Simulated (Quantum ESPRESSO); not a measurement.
Consider KF (Carobbiite), space group Fm-3m.

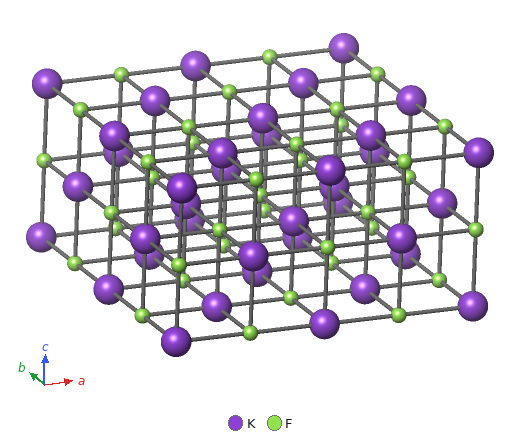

The structure (potassium purple, fluorine green). 2×2×1 conventional cells are drawn. Some periodic images of atoms are drawn too.

```xyz
2
Lattice="-2.5791 0.0000 2.5791 0.0000 2.5791 2.5791 -2.5791 2.5791 0.0000" Properties=species:S:1:pos:R:3 pbc="T T T"
K     0.0000    0.0000    0.0000
F    -2.5791    2.5791    2.5791
```

Method: DFT LDA, scalar-relativistic, plane waves, PseudoDojo norm-conserving pseudopotentials (Quantum ESPRESSO 7.5). Run with cutoff 92 Ry, 8×8×8 k-mesh, fixed occupations, acoustic sum rule “simple”.

Unit eigenvectors of the mass-weighted matrix after the sum rule; no LO-TO term.

Q: Give the vibrational modes at Γ at this level of theory.

2 atoms give 6 modes, of which three are translations at zero and 3 are optical. In the optical mode the centre of mass rests, so F takes the share M(K)/(M(F) + M(K)) = 67 % of the kinetic energy. The highest mode in this list at Γ, 211.0 cm⁻¹, has its largest share on F (67 % of the kinetic energy).

The modes at Γ (shares of kinetic energy by element, %):

| mode | frequency (cm⁻¹) | symmetry | K % | F % |
| --- | --- | --- | --- | --- |
| 1 | 0.0 | acoustic | 67 | 33 |
| 2 | 0.0 | acoustic | 67 | 33 |
| 3 | 0.0 | acoustic | 67 | 33 |
| 4 | 211.0 | T1u | 33 | 67 |
| 5 | 211.0 | T1u | 33 | 67 |
| 6 | 211.0 | T1u | 33 | 67 |

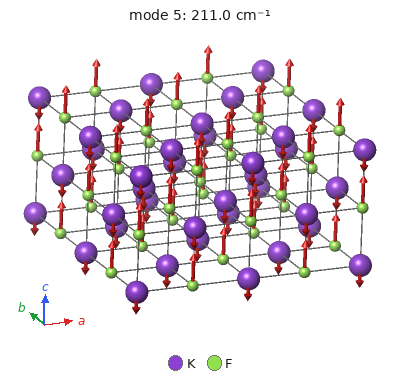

Displacement patterns of mode 5 at Γ; arrows are exaggerated. 2×2×1 conventional cells are drawn.

Measured cost of this study's runs, whether or not they are used above (LDA, KF, 2 atoms, k-mesh 8×8×8, cutoff 92 Ry), on shared hosts:

| program | run | hardware | wall time |
| --- | --- | --- | --- |
| Quantum ESPRESSO's pw.x | SCF | 4 MPI ranks of Arm Neoverse V1 | 7.7 s |
| Quantum ESPRESSO's ph.x | phonons by linear response | 4 MPI ranks of Arm Neoverse V1 | 2.2 min |
| Quantum ESPRESSO's dynmat.x | zone-centre modes, IR and Raman | 1 thread of Arm Neoverse V1 | 0.45 s |

Each time is that of one step. Some steps read the files of earlier runs, which need not all be listed here.

[Host names and launcher messages were left out of these logs when they were recorded.]

[Logs are printed without paths, hosts, clocks, repeated set-up lines and the standing remarks that a program may print on its own settings, such as how far it seeks lower states.]

[Hosts, paths, dates, database ids (printed as entryN), source tags and the programs' standing remarks are cut or masked in the printed files.]
